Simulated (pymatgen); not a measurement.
# X-ray and neutron powder patterns of In₂Si₂O₇

In₂Si₂O₇, monoclinic, space group C2/m (No. 12), a = 6.626 Å, b = 8.604 Å, c = 4.707 Å and β = 102.9°. The two patterns below are simulations from the same structure, for Co Kα radiation (1.7903 Å) and neutrons of 1.594 Å (without magnetic scattering). The axis d doesn’t depend on the wavelength, so lines of the same planes stand at the same place.

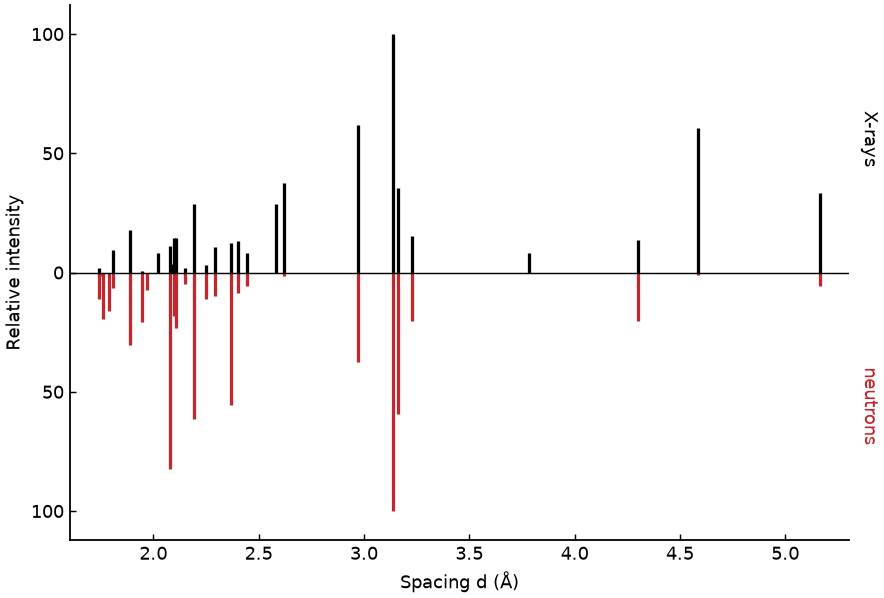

(021), at d = 3.138 Å, is the strongest line with both in the range shown. (311̄) goes from 11 % with X-rays to 82 % with neutrons. (001) goes from 61 % with X-rays to 1 % with neutrons. X-rays scatter from electrons, so In with 49 of them outweighs O with 8, and the atoms' scattering falls off towards small d. Neutrons scatter from nuclei, without such a fall-off, and with scattering lengths that have nothing to do with the number of electrons: 4.1 fm for In, 4.1 fm for Si and 5.8 fm for O. The X-ray pattern was computed with B factors of 1.1 to 1.6 Å², the neutron pattern with B factors of 1.0 to 1.6 Å². Both patterns are scaled to their strongest line in the range shown; lines under about 1 % are missing.

Wall times of the underlying runs (pymatgen, In2Si2O7), all on 1 thread of AMD EPYC 7R43 (Zen 3), shared host:

| run | wall time |
| --- | --- |
| X-ray powder pattern | 3.2 s |
| neutron powder pattern | 2.5 s |
